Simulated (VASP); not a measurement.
# Where the states of CaSb₂ lie

CaSb₂, monoclinic, space group P2₁/m (No. 11); a = 4.614 Å, b = 4.351 Å, c = 8.719 Å and β = 104.2°. Computed with rev-vdW-DF2 in VASP (8 × 8 × 4 k-points). The curves are smoothed (Gaussian, σ = 0.1 eV). Projections count the spheres around the atoms, so they don't add up to the total; percentages are shares of the projected part. Zero is the Fermi level.

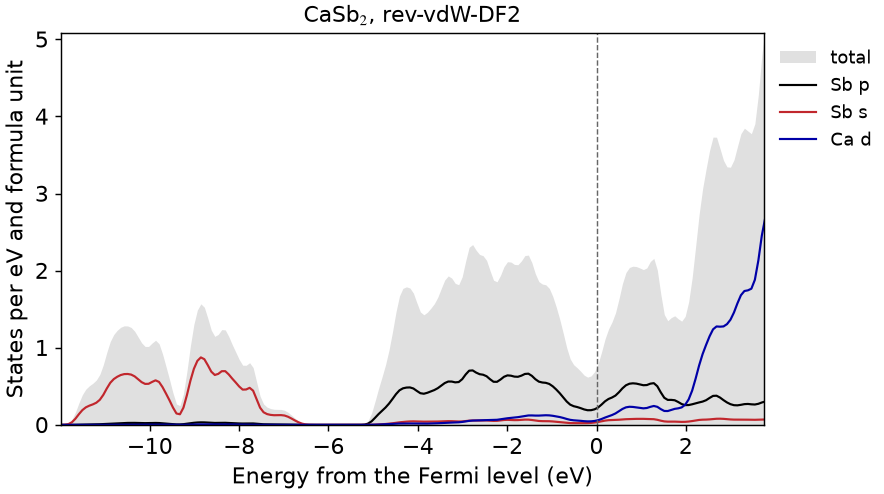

At the Fermi level lie 0.75 states per eV and formula unit. That is read off the smoothed curve; the run's unsmoothed value, 0.66, hangs more on the mesh. From the Fermi level filled states run without a break down to −5.0 eV.

Spin–orbit coupling is left out; with Sb it would split and shift some states.

Run time: 77 s on 4 MPI ranks of Intel Xeon 6975P-C (Granite Rapids), shared host (VASP, SCF and DOS, rev-vdW-DF2, CaSb2, 6 atoms, k-mesh 8×8×4, cutoff 400 eV).
